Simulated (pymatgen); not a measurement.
# Reading strain from powder lines: KC₃O₃

KC₃O₃ in the orthorhombic space group Fddd, with a = 8.426 Å, b = 12.011 Å and c = 15.671 Å. Kinematic patterns for X-rays of 0.7749 Å, computed for this cell and for copies with all axes scaled by +0.5 % and +2.0 %.

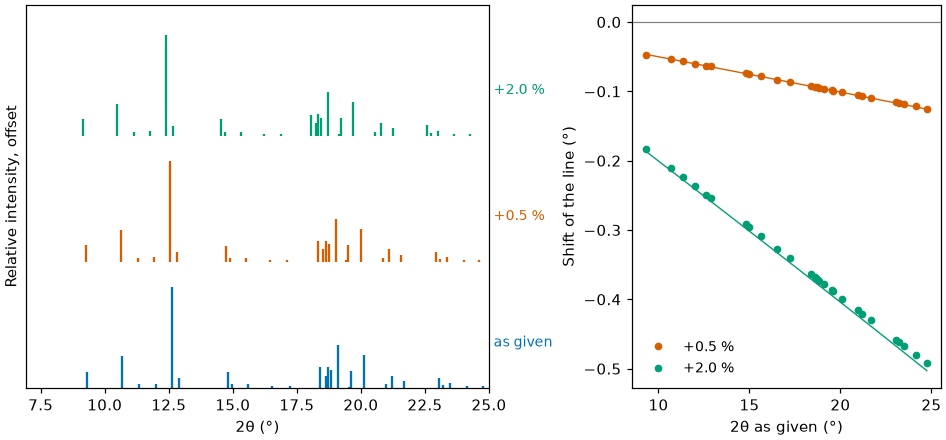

When every axis grows by 2.0 %, (022) at 9.32° moves by −0.18° and (260) at 24.75° by −0.49°. Differentiating Bragg's law gives Δ(2θ) = −2 tan θ · Δd/d (the curves on the right), so the same strain shifts lines at high angles most. That's why lattice constants are best taken from them.

Run times and hardware (pymatgen, X-ray powder pattern, KC3O3): 3 runs, 1.3 s each, on 1 thread of Arm Neoverse V2, shared host.
